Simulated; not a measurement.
**Run report: Cu12Cl, geometry relaxation (part 1 of 2)**

System: Cu12Cl (slab, 13 atoms in the cell).
Method: DFT PBE, scalar-relativistic, plane waves, PAW, PAW set soft_1, no spin polarisation.

The structure derives from an entry of the Crystallography Open Database. The input holds or restrains some coordinates. Forces given for the steps count only the free coordinates.

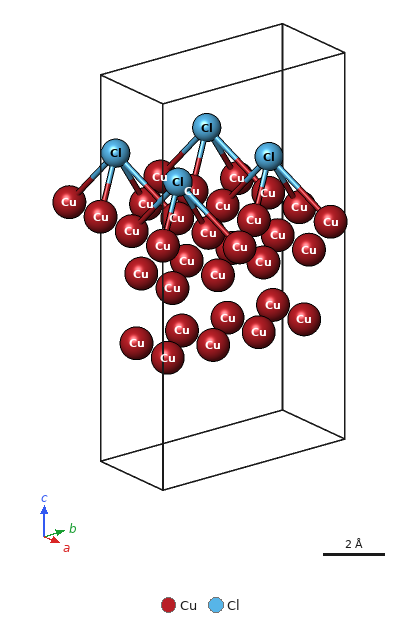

*The structure as given in the input (ball-and-stick view of the 1 × 2 repeat of the cell, with the vacuum cut short, seen slightly off an axis). An atom can appear more than once, as a periodic image.*

## Input
```yaml
crystal:
  lattice:
    - [5.1319544695, 0.0, 0.0]
    - [-2.5659772347, 4.4444029416, 0.0]
    - [0.0, 0.0, 19.6215699677]
  atoms:
    - { symbol: Cu, position: [0.3333333333, 0.1666666667, 0.203857286] }
    - { symbol: Cu, position: [0.3333333333, 0.6666666667, 0.203857286] }
    - { symbol: Cu, position: [0.8333333333, 0.1666666667, 0.203857286] }
    - { symbol: Cu, position: [0.8333333333, 0.6666666667, 0.203857286] }
    - { symbol: Cu, position: [0.1666666667, 0.3333333333, 0.3088787987] }
    - { symbol: Cu, position: [0.1666666667, 0.8333333333, 0.3088787987] }
    - { symbol: Cu, position: [0.6666666667, 0.3333333333, 0.3088787987] }
    - { symbol: Cu, position: [0.6666666667, 0.8333333333, 0.3088787987] }
    - { symbol: Cu, position: [0.0, 0.0, 0.4139103028] }
    - { symbol: Cu, position: [0.0, 0.5, 0.4139103028] }
    - { symbol: Cu, position: [0.5, 0.0, 0.4139103028] }
    - { symbol: Cu, position: [0.5, 0.5, 0.4139103028] }
    - { symbol: Cl, position: [0.0, 0.1666666667, 0.5164871304] }
basis:
  ecutwfc: 420
kpoints:
  mp_grid: { grid: [6, 6, 1] }
hamiltonian:
  xc: pbe
  pseudopotentials: { kind: paw, paw: { folder: soft_1 } }
scf:
  occupations: { method: gaussian, width: 0.1 }
output:
  forces: true
  eigenvalues: true
relax:
  adjacent_minimum: "off"
  f_tol: 0.025
  max_steps: 16
  constraints:
    - { sites: [0, 1, 2, 3, 4, 5, 6, 7, 8, 9, 10, 11] }
    - { sites: [12], fix: xy }
efield:
  axis: 3
  dipole_correction: true
  ramp_width: 0.04
```

Machine: 4 threads of AMD EPYC 7571, 32 GiB of memory available, shared host.

Run as:
```bash
dft run input.yaml --threads 4 --pin off --max-ram 12288MiB --backend cpu --events-out ev --progress --plain --runs-dir out
```

## The program's output
```
Engine: dft, x86_64-unknown-linux-gnu
Pseudopotentials: kind: paw
Pseudopotential: Cu, paw, valence charge 19, recommended cutoff 420 eV (normal), [file]
Pseudopotential: Cl, paw, valence charge 7, recommended cutoff 420 eV (normal), [file]
Functional definition: PBE
  parameter kappa = 0.804
  parameter beta = 0.06672455060314922
  exchange = pbe_x(kappa = kappa, mu = beta*pi^2/3)
  correlation = pbe_c(beta = beta)
Crystal: 13 atoms, lattice volume = 447.538 Å³
Basis set: ecut = 420 eV, 8735 PW (Γ), exchange–correlation on 72×72×270 points (8 copies of the dense FFT grid, shifted against one another)
Bands: 141, of which v1, the nominal top of the filled ones, is band 118 counted from 1 (117 counted from 0)
Symmetry: 1 space group operations
Space group: P1 (ITA 1), of the structure as read, at distance tolerance 7.6e-5 Å
k-points: 20 of 36 (time reversal used)
Non-local potential: Cu, projectors of the file, l = 0: 3, l = 1: 2, l = 2: 3, l = 3: 1
Non-local potential: Cl, projectors of the file, l = 0: 2, l = 1: 2, l = 2: 1
PAW form: soft (Blöchl's): semilocal exchange-correlation on the pseudo side does not see the compensation charge
PAW one-centre angular grid: Cu, 590 points (default); XC on 64 Gauss nodes
PAW one-centre angular grid: Cl, 110 points (default); XC on 64 Gauss nodes
Initial density: superposition of atomic densities (neutral atoms: chi_scale 0, normalization atom)
Initial wavefunctions: pseudopotential atomic-orbital guess
Functional: x = pbe(κ = 0.804, μ = 0.2195149727645171), c = pbe(β = 0.06672455060314922)
SCF iter   1: F=—  HF=-80589.395683 eV  |F-HF|=—  |Δ(HF+E_count)|=         —  Δρ=1.44e-1  dr2=5.79e1  ethr=3.10e-3  p=0.000 e·Å  D=7.31e-6 V/Å  ΔV_dip=-0.00 eV  dr2_dipole=2.01e-1  V_vac-E_F(+/−)=4.40/4.40 eV  ⟨swp⟩=7.5  Hψ=11748  notcnv=0  defer=161
efield: sawtooth ramp at fractional position 0.8402 (placed from the atoms, in the widest stretch of the axis that holds none; the zero of the levels goes with the place), width 0.0400; the density the first Hamiltonian is built on has a dipole p = 0.000 e·Å; the dipole correction subtracts the counter field D = 7.31e-6 V/Å, which shifts the + side's vacuum level by -0.00 eV against the − side's; the planar-averaged density in the ramp window peaks in size at 5.1e-5 e/Å³
preconditioner: auto → LDOS  [metal: Δε(μ)=0.004 eV  Ē_g=7.460 eV  σ=0.100 eV  W_gap=0.02  n_scr=98 (ndim 8)  ℏωp=20.7 eV  f_vac=0.591  D(μ)=8.70/eV (n_scr^D=52)  β→1.0]
SCF iter   2: F=—  HF=-80627.752635 eV  |F-HF|=—  |Δ(HF+E_count)|=    3.84e1  Δρ=2.48e-1  dr2=1.48e2  ethr=3.10e-3  p=-0.059 e·Å  D=-2.37e-2 V/Å  ΔV_dip=0.47 eV  dr2_dipole=1.86e-1  V_vac-E_F(+/−)=3.63/3.16 eV  ⟨swp⟩=4.0  Hψ=8652  notcnv=0  defer=328  recentre
SCF iter   3: F=—  HF=-80580.529154 eV  |F-HF|=—  |Δ(HF+E_count)|=    4.72e1  Δρ=5.14e-2  dr2=7.58e0  ethr=3.10e-3  p=-0.121 e·Å  D=-4.89e-2 V/Å  ΔV_dip=0.96 eV  dr2_dipole=1.46e-2  V_vac-E_F(+/−)=5.73/4.77 eV  ⟨swp⟩=4.0  Hψ=7379  notcnv=0  defer=315
SCF iter   4: F=—  HF=-80579.399396 eV  |F-HF|=—  |Δ(HF+E_count)|=    1.13e0  Δρ=1.65e-2  dr2=7.43e-1  ethr=3.10e-3  p=-0.109 e·Å  D=-4.41e-2 V/Å  ΔV_dip=0.86 eV  dr2_dipole=8.00e-4  V_vac-E_F(+/−)=5.48/4.62 eV  ⟨swp⟩=2.0  Hψ=4687  notcnv=0  defer=322
SCF iter   5: F=—  HF=-80579.276276 eV  |F-HF|=—  |Δ(HF+E_count)|=   1.23e-1  Δρ=4.54e-3  dr2=6.40e-2  ethr=3.16e-4  p=-0.113 e·Å  D=-4.57e-2 V/Å  ΔV_dip=0.90 eV  dr2_dipole=1.46e-3  V_vac-E_F(+/−)=5.67/4.77 eV  ⟨swp⟩=2.0  Hψ=4702  notcnv=0  defer=322
SCF iter   6: F=—  HF=-80579.295570 eV  |F-HF|=—  |Δ(HF+E_count)|=   1.93e-2  Δρ=1.45e-3  dr2=1.38e-2  ethr=2.72e-5  p=-0.113 e·Å  D=-4.55e-2 V/Å  ΔV_dip=0.89 eV  dr2_dipole=7.10e-4  V_vac-E_F(+/−)=5.67/4.78 eV  ⟨swp⟩=2.0  Hψ=3870  notcnv=0  defer=322
SCF iter   7: F=—  HF=-80579.298443 eV  |F-HF|=—  |Δ(HF+E_count)|=   2.87e-3  Δρ=6.41e-4  dr2=2.06e-3  ethr=5.89e-6  p=-0.109 e·Å  D=-4.41e-2 V/Å  ΔV_dip=0.87 eV  dr2_dipole=8.13e-5  V_vac-E_F(+/−)=5.67/4.81 eV  ⟨swp⟩=2.0  Hψ=3877  notcnv=0  defer=322
SCF iter   8: F=—  HF=-80579.298565 eV  |F-HF|=—  |Δ(HF+E_count)|=   1.22e-4  Δρ=3.95e-4  dr2=8.88e-4  ethr=8.75e-7  p=-0.109 e·Å  D=-4.42e-2 V/Å  ΔV_dip=0.87 eV  dr2_dipole=5.05e-5  V_vac-E_F(+/−)=5.67/4.81 eV  ⟨swp⟩=2.0  Hψ=3752  notcnv=0  defer=322
SCF iter   9: F=—  HF=-80579.298648 eV  |F-HF|=—  |Δ(HF+E_count)|=   8.31e-5  Δρ=2.28e-4  dr2=2.99e-4  ethr=3.78e-7  p=-0.109 e·Å  D=-4.42e-2 V/Å  ΔV_dip=0.87 eV  dr2_dipole=2.56e-5  V_vac-E_F(+/−)=5.68/4.81 eV  ⟨swp⟩=2.1  Hψ=3569  notcnv=0  defer=322
SCF iter  10: F=—  HF=-80579.298663 eV  |F-HF|=—  |Δ(HF+E_count)|=   1.56e-5  Δρ=1.26e-4  dr2=8.81e-5  ethr=1.27e-7  p=-0.109 e·Å  D=-4.42e-2 V/Å  ΔV_dip=0.87 eV  dr2_dipole=7.50e-6  V_vac-E_F(+/−)=5.68/4.81 eV  ⟨swp⟩=2.0  Hψ=3719  notcnv=0  defer=322
SCF iter  11: F=—  HF=-80579.298662 eV  |F-HF|=—  |Δ(HF+E_count)|=   1.83e-6  Δρ=7.26e-5  dr2=2.71e-5  ethr=3.75e-8  p=-0.109 e·Å  D=-4.41e-2 V/Å  ΔV_dip=0.87 eV  dr2_dipole=1.56e-6  V_vac-E_F(+/−)=5.68/4.81 eV  ⟨swp⟩=2.0  Hψ=3875  notcnv=0  defer=322
SCF iter  12: F=-80579.298676 eV  HF=-80579.298673 eV  |F-HF|=3.32e-6  |Δ(HF+E_count)|=   1.13e-5  Δρ=2.10e-5  dr2=2.72e-6  ethr=6.65e-9  p=-0.109 e·Å  D=-4.41e-2 V/Å  ΔV_dip=0.87 eV  dr2_dipole=1.17e-7  V_vac-E_F(+/−)=5.68/4.81 eV  ⟨swp⟩=16.1  Hψ=13717  notcnv=0
WARN: efield: at this solve's end the planar-averaged density reaches -4.98e-5 e/Å³ inside the ramp window [0.7892, 0.9311] (bound 1e-5 e/Å³); by the running means of the window's planes the mean density over a ramp is at most 1.10e-5 e/Å³, which is held to the bound (the quickstart, § The vacuum guard, A window that rings); the window's nearer edge stands 5.35 Å from this solve's nearest atom along the axis. Its work functions, free energy, forces, stress, dipole, levels and responses can be off, and this figure does not tell by how much. A short vacuum, a low `basis.ecutwfc` or `basis.ecutrho_ratio` and negative occupations (`scf.occupations.method`) can put density there. See the manual's quickstart, § The vacuum guard
SCF 1 converged in 12 iterations: F = -80579.298676 eV  dr2 = 2.72e-6
  greatest PAW one-centre occupation: 1.000 electrons in one spin orbital (limit 2), on the Cu atom at site 10 (counted from 0), in its partial waves of l = 0
relax step   1: F+E_penalty+E_count = -80579.29867613 eV  Δ(F+E_penalty+E_count) = +0.000e0 eV  max|allowed force component| = 1.086e-1 eV/Å  Δτ_max = 0.0000 Å  (12 SCF iters, dr2 threshold 1.56e-5 eV, accepted)
Initial density: handed on by an earlier stage of this run
Initial wavefunctions: those handed on with the density
iter 1 solved again at ethr=1.15e-7 eV; its pass at ethr=3.10e-3 eV (dr2=2.71e-4 eV) is discarded
SCF iter   1: F=—  HF=-80579.299242 eV  |F-HF|=—  |Δ(HF+E_count)|=         —  Δρ=1.30e-4  dr2=2.75e-4  ethr=1.15e-7  p=-0.109 e·Å  D=-4.41e-2 V/Å  ΔV_dip=0.87 eV  dr2_dipole=1.11e-4  V_vac-E_F(+/−)=5.68/4.81 eV  ⟨swp⟩=2.0  Hψ=8012  notcnv=0  defer=33
efield: sawtooth ramp at fractional position 0.8402 (handed on by an earlier solve), width 0.0400; the density the first Hamiltonian is built on has a dipole p = -0.109 e·Å; the dipole correction subtracts the counter field D = -4.41e-2 V/Å, which shifts the + side's vacuum level by +0.87 eV against the − side's; the planar-averaged density in the ramp window peaks in size at 5.0e-5 e/Å³
preconditioner: auto → LDOS  [metal: Δε(μ)=0.019 eV  Ē_g=8.308 eV  σ=0.100 eV  W_gap=0.10  n_scr=98 (ndim 8)  ℏωp=20.7 eV  f_vac=0.593  D(μ)=9.40/eV (n_scr^D=66)  β→1.0]
SCF iter   2: F=—  HF=-80579.299186 eV  |F-HF|=—  |Δ(HF+E_count)|=   5.54e-5  Δρ=9.26e-5  dr2=5.48e-5  ethr=1.15e-7  p=-0.112 e·Å  D=-4.54e-2 V/Å  ΔV_dip=0.89 eV  dr2_dipole=5.23e-6  V_vac-E_F(+/−)=5.70/4.81 eV  ⟨swp⟩=2.0  Hψ=3902  notcnv=0  defer=33
SCF iter   3: F=—  HF=-80579.299180 eV  |F-HF|=—  |Δ(HF+E_count)|=   6.66e-6  Δρ=7.24e-5  dr2=1.89e-5  ethr=2.33e-8  p=-0.111 e·Å  D=-4.49e-2 V/Å  ΔV_dip=0.88 eV  dr2_dipole=2.20e-6  V_vac-E_F(+/−)=5.69/4.81 eV  ⟨swp⟩=3.0  Hψ=4868  notcnv=0  defer=33
SCF iter   4: F=—  HF=-80579.299177 eV  |F-HF|=—  |Δ(HF+E_count)|=   3.06e-6  Δρ=1.40e-5  dr2=1.93e-6  ethr=8.03e-9  p=-0.111 e·Å  D=-4.50e-2 V/Å  ΔV_dip=0.88 eV  dr2_dipole=5.99e-7  V_vac-E_F(+/−)=5.69/4.81 eV  ⟨swp⟩=2.1  Hψ=3895  notcnv=0  defer=33
SCF iter   5: F=—  HF=-80579.299178 eV  |F-HF|=—  |Δ(HF+E_count)|=   9.93e-7  Δρ=1.24e-5  dr2=9.33e-7  ethr=3.14e-10  p=-0.111 e·Å  D=-4.50e-2 V/Å  ΔV_dip=0.88 eV  dr2_dipole=1.23e-7  V_vac-E_F(+/−)=5.69/4.81 eV  ⟨swp⟩=10.7  Hψ=13007  notcnv=0
iter 6 did not close the SCF: its close was put off until two iterations running show no level that it waits for move by more than its bar (scf_convergence_deferred on its scf_iter line)
SCF iter   6: F=-80579.299178 eV  HF=-80579.299178 eV  |F-HF|=2.21e-7  |Δ(HF+E_count)|=   5.48e-7  Δρ=5.24e-6  dr2=1.80e-7  ethr=3.14e-10  p=-0.111 e·Å  D=-4.50e-2 V/Å  ΔV_dip=0.88 eV  dr2_dipole=1.81e-8  V_vac-E_F(+/−)=5.69/4.81 eV  ⟨swp⟩=7.3  Hψ=9609  notcnv=0
SCF iter   7: F=-80579.299178 eV  HF=-80579.299178 eV  |F-HF|=8.47e-8  |Δ(HF+E_count)|=   2.64e-7  Δρ=3.15e-6  dr2=5.17e-8  ethr=7.64e-11  p=-0.111 e·Å  D=-4.50e-2 V/Å  ΔV_dip=0.88 eV  dr2_dipole=4.65e-9  V_vac-E_F(+/−)=5.69/4.81 eV  ⟨swp⟩=5.7  Hψ=9491  notcnv=0
WARN: efield: at this solve's end the planar-averaged density reaches -4.98e-5 e/Å³ inside the ramp window [0.7892, 0.9311] (bound 1e-5 e/Å³); by the running means of the window's planes the mean density over a ramp is at most 1.10e-5 e/Å³, which is held to the bound (the quickstart, § The vacuum guard, A window that rings); the window's nearer edge stands 5.35 Å from this solve's nearest atom along the axis. Its work functions, free energy, forces, stress, dipole, levels and responses can be off, and this figure does not tell by how much. A short vacuum, a low `basis.ecutwfc` or `basis.ecutrho_ratio` and negative occupations (`scf.occupations.method`) can put density there. See the manual's quickstart, § The vacuum guard
SCF 2 converged in 7 iterations: F = -80579.299178 eV  dr2 = 5.17e-8
relax step   2: F+E_penalty+E_count = -80579.29917840 eV  Δ(F+E_penalty+E_count) = -5.023e-4 eV  max|allowed force component| = 5.509e-2 eV/Å  Δτ_max = 0.0061 Å  (7 SCF iters, dr2 threshold 7.38e-7 eV, accepted)
SCF iter   1: F=—  HF=-80579.299483 eV  |F-HF|=—  |Δ(HF+E_count)|=         —  Δρ=1.33e-4  dr2=2.99e-4  ethr=1.25e-6  p=-0.111 e·Å  D=-4.50e-2 V/Å  ΔV_dip=0.88 eV  dr2_dipole=1.29e-4  V_vac-E_F(+/−)=5.69/4.81 eV  ⟨swp⟩=2.0  Hψ=4812  notcnv=0  defer=40
efield: sawtooth ramp at fractional position 0.8402 (handed on by an earlier solve), width 0.0400; the density the first Hamiltonian is built on has a dipole p = -0.111 e·Å; the dipole correction subtracts the counter field D = -4.50e-2 V/Å, which shifts the + side's vacuum level by +0.88 eV against the − side's; the planar-averaged density in the ramp window peaks in size at 5.0e-5 e/Å³
preconditioner: auto → LDOS  [metal: Δε(μ)=0.019 eV  Ē_g=8.308 eV  σ=0.100 eV  W_gap=0.11  n_scr=98 (ndim 8)  ℏωp=20.7 eV  f_vac=0.593  D(μ)=9.40/eV (n_scr^D=66)  β→1.0]
SCF iter   2: F=—  HF=-80579.299434 eV  |F-HF|=—  |Δ(HF+E_count)|=   4.94e-5  Δρ=9.40e-5  dr2=6.16e-5  ethr=1.27e-7  p=-0.115 e·Å  D=-4.63e-2 V/Å  ΔV_dip=0.91 eV  dr2_dipole=4.28e-6  V_vac-E_F(+/−)=5.72/4.81 eV  ⟨swp⟩=2.0  Hψ=4647  notcnv=0  defer=56
SCF iter   3: F=—  HF=-80579.299356 eV  |F-HF|=—  |Δ(HF+E_count)|=   7.82e-5  Δρ=6.52e-5  dr2=1.76e-5  ethr=2.62e-8  p=-0.113 e·Å  D=-4.58e-2 V/Å  ΔV_dip=0.90 eV  dr2_dipole=3.02e-6  V_vac-E_F(+/−)=5.71/4.81 eV  ⟨swp⟩=3.0  Hψ=4111  notcnv=0  defer=56
SCF iter   4: F=—  HF=-80579.299353 eV  |F-HF|=—  |Δ(HF+E_count)|=   2.38e-6  Δρ=2.20e-5  dr2=3.12e-6  ethr=7.47e-9  p=-0.114 e·Å  D=-4.59e-2 V/Å  ΔV_dip=0.90 eV  dr2_dipole=7.60e-7  V_vac-E_F(+/−)=5.71/4.81 eV  ⟨swp⟩=2.0  Hψ=3891  notcnv=0  defer=56
SCF iter   5: F=—  HF=-80579.299354 eV  |F-HF|=—  |Δ(HF+E_count)|=   1.06e-6  Δρ=1.02e-5  dr2=9.58e-7  ethr=1.33e-9  p=-0.114 e·Å  D=-4.59e-2 V/Å  ΔV_dip=0.90 eV  dr2_dipole=2.05e-7  V_vac-E_F(+/−)=5.71/4.81 eV  ⟨swp⟩=2.0  Hψ=3876  notcnv=0  defer=56
SCF iter   6: F=—  HF=-80579.299355 eV  |F-HF|=—  |Δ(HF+E_count)|=   7.90e-7  Δρ=9.43e-6  dr2=4.15e-7  ethr=4.08e-10  p=-0.114 e·Å  D=-4.59e-2 V/Å  ΔV_dip=0.90 eV  dr2_dipole=3.61e-8  V_vac-E_F(+/−)=5.71/4.81 eV  ⟨swp⟩=2.0  Hψ=3809  notcnv=0  defer=56
SCF iter   7: F=-80579.299355 eV  HF=-80579.299355 eV  |F-HF|=1.09e-7  |Δ(HF+E_count)|=   2.86e-7  Δρ=2.89e-6  dr2=6.29e-8  ethr=4.26e-11  p=-0.114 e·Å  D=-4.59e-2 V/Å  ΔV_dip=0.90 eV  dr2_dipole=7.10e-9  V_vac-E_F(+/−)=5.71/4.81 eV  ⟨swp⟩=8.4  Hψ=12882  notcnv=0
WARN: efield: at this solve's end the planar-averaged density reaches -4.98e-5 e/Å³ inside the ramp window [0.7892, 0.9311] (bound 1e-5 e/Å³); by the running means of the window's planes the mean density over a ramp is at most 1.10e-5 e/Å³, which is held to the bound (the quickstart, § The vacuum guard, A window that rings); the window's nearer edge stands 5.34 Å from this solve's nearest atom along the axis. Its work functions, free energy, forces, stress, dipole, levels and responses can be off, and this figure does not tell by how much. A short vacuum, a low `basis.ecutwfc` or `basis.ecutrho_ratio` and negative occupations (`scf.occupations.method`) can put density there. See the manual's quickstart, § The vacuum guard
SCF 3 converged in 7 iterations: F = -80579.299355 eV  dr2 = 6.29e-8
relax step   3: F+E_penalty+E_count = -80579.29935536 eV  Δ(F+E_penalty+E_count) = -1.770e-4 eV  max|allowed force component| = 9.273e-4 eV/Å  Δτ_max = 0.0063 Å  (7 SCF iters, accepted)
```

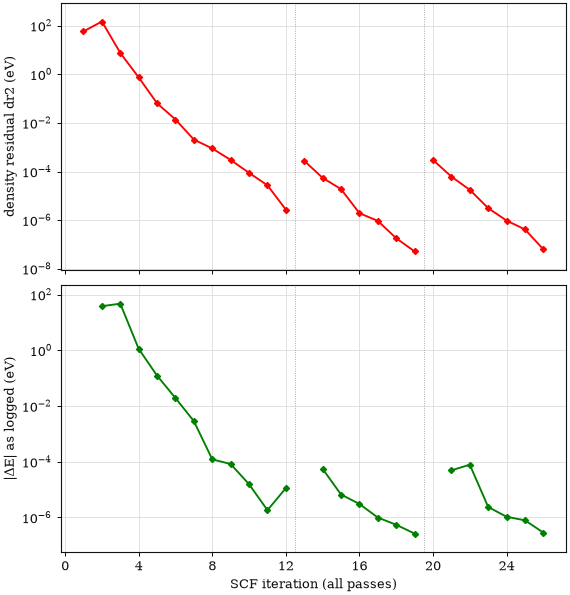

*Convergence of the self-consistent field: density residual dr2 and size of the energy change against the SCF iteration. The dotted lines part the SCF passes of the relaxation: geometry steps, rejected trials and re-solves on a re-selected basis.*

The passes take 12, 7 and 7 iterations.

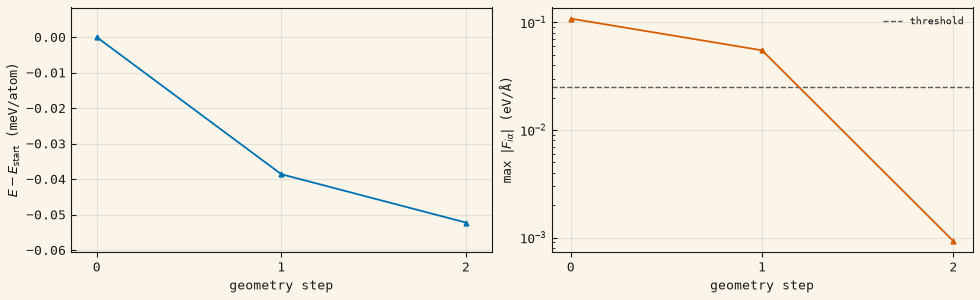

*Progress of the restrained relaxation, step by step (the first geometry is step 0 here and step 1 in the log).*

The energy falls by 0.1 meV per atom in 2 geometry steps. Largest force component: 0.11 eV/Å at the start, 0.00093 eV/Å at the end. Cl13 moves most: 0.012 Å. Cu stays in place. The cell doesn't change. Among the contacts that change: Cu9–Cl13 2.187 → 2.198 Å, Cu10–Cl13 2.641 → 2.651 Å, Cu11–Cl13 3.029 → 3.037 Å. (Atoms are counted from 1 in the order of the input.)

```
SCF converged after 7 iterations
Free energy (F): -80579.299355 eV
Harris-Foulkes:  -80579.299355 eV  (|F-HF|=1.09e-7)
Internal energy: -80579.252261 eV  (E = F + TS)
E sigma→0 (E₀):  -80579.275808 eV
Entropy (-TS):   -0.047094 eV (-3.623 meV/atom)
Fermi energy:    2.091134 eV
Dipole field:    D = -0.046010 V/Å  (p = -0.113794 e·Å, saw-weighted, corrected)
Work function:   Φ+ = 5.7120 eV   Φ− = 4.8091 eV
Levels:          The Fermi level and band energies are counted from a zero that moves with the ramp; work functions are not
Vacuum region:   at the solve's end the planar-averaged density reaches -4.98e-5 e/Å³ inside the ramp window [0.7892, 0.9311] (bound 1e-5 e/Å³); by the running means of the window's planes the mean density over a ramp is at most 1.10e-5 e/Å³, which is held to the bound (the quickstart, § The vacuum guard, A window that rings)
--- Per-component energies (eV) ---
  E_band       = -7641.153536
  E_kinetic    = 3285.972128
  E_local      = -386634.626261  (includes V_loc(G=0)·N_el)
  E_nonlocal   = 10737.872573
  E_hartree    = 187545.667465
  E_xc         = -925.922780
  E_vxc        = -1172.511905  (∫ρ·V_xc dr)
  E_paw        = -22460.551590  (= ΣΔE_a)
  E_vpaw       = -8939.638360  (= ΣTr[D̂ρ^β])
  E_aug_tail   = 0.011585  (compensation charges beyond the density's cutoff)
  E_efield     = 0.002618  (sawtooth field / dipole correction)
  E_vefield    = -9.560260  (∫n·V_field dr)
  E_ewald      = 127872.322001
  E_smearing   = -0.047094  (= −TS)
  E_closure    = -0.000000  (closes the sum)
  Σ components = -80579.299355   (vs F -80579.299355, Δ=0.00e0)
```

The PBE relaxation behind this (13 atoms in its input) took 4.5 min on 4 threads of AMD EPYC 7571. The machine was shared with other jobs. The program was a development build.
